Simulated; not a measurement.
**SiH₆Se: single-point calculation**

SiH₆Se, SMILES [SiH4].[SeH2], computed with RHF-MP2, frozen core/def2-QZVPPD.

The geometry is a complex of two molecules. The geometry comes from this level: PBE0-D4/def2-TZVP.

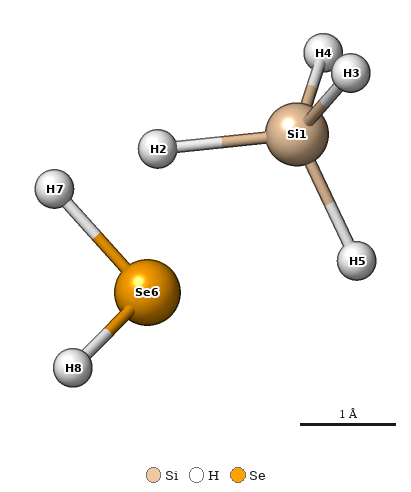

The structure as given in the input (ball-and-stick view, seen at a tilt; atoms are numbered from 1 in the order of the input). Bond lengths as drawn: H–Se 1.47 Å and H–Si 1.48 to 1.49 Å.

### Results in brief

```json
{"quantity": "outcome", "value": "converged"}
{"quantity": "total energy", "value": "−73282.0826 eV"}
{"quantity": "mean-field energy", "value": "−73261.7227 eV"}
{"quantity": "SCF solution under orbital rotations", "value": "stable"}
{"quantity": "hardware", "value": "4 threads of Intel Xeon, 31 GiB of memory available, shared host"}
{"quantity": "wall time", "value": "8 s (CPU time 28 s)"}
{"quantity": "peak memory", "value": "1.5 GiB"}
```

### Input
```yaml
crystal:
  periodic: [false, false, false]
  atoms:
    - {symbol: Si, position_ang: [-0.057381, 0.091144, -1.436823]}
    - {symbol: H, position_ang: [1.178041, 0.466794, -0.704032]}
    - {symbol: H, position_ang: [0.165779, 0.303370, -2.892247]}
    - {symbol: H, position_ang: [-1.187307, 0.943233, -0.991369]}
    - {symbol: H, position_ang: [-0.371014, -1.339165, -1.198526]}
    - {symbol: Se, position_ang: [-0.540681, -0.416281, 2.367315]}
    - {symbol: H, position_ang: [0.002690, 0.939367, 2.501616]}
    - {symbol: H, position_ang: [0.809872, -0.988464, 2.353967]}
basis:
  gaussian: {orbitals: "def2-QZVPPD.json"}
correlation: {method: mp2}
```

Launch command:
```bash
dft run in.yaml --threads 4 --pin off --events-out ev --progress --plain --max-ram 9574MiB
```

### What the program printed
```
Functional definition: HF
  name "HF"
  cite "Fock, Z. Phys. 61, 126 (1930) doi:10.1007/BF01340294"
  parent pbe
  exchange = exact_x
  correlation = 0
2194 factors; integrals over basis functions are off by at most 1.2e-3 eV
mean field evaluation 1: about -73260.4617 eV, gradient 1.4e1 eV
mean field evaluation 2: about -73260.5094 eV, gradient 1.4e1 eV
mean field evaluation 4: about -73261.7057 eV, gradient 2.6e0 eV
mean field evaluation 8: about -73261.7225 eV, gradient 1.9e-1 eV
mean field -73261.72269255 eV, -2692.3186503720 hartree, gradient 7.6e-6 eV, S^2 0.000000; 0 other end points of the search recorded, 0 dependent functions left out
14 core orbitals not correlated: weight in the atoms' cores, before any rotation towards them, 1.000 or more for the frozen orbitals, at most 0.000 for the correlated occupied ones
reference -73261.72269255 eV, -2692.3186503720 hartree; 13, 13 occupied and 345, 345 virtual orbitals, 2194 factors
second order -20.35995479 eV of doubles, -0.00000000 eV of singles
Total energy: -73282.08264734 eV, -2693.0668649100 hartree
```
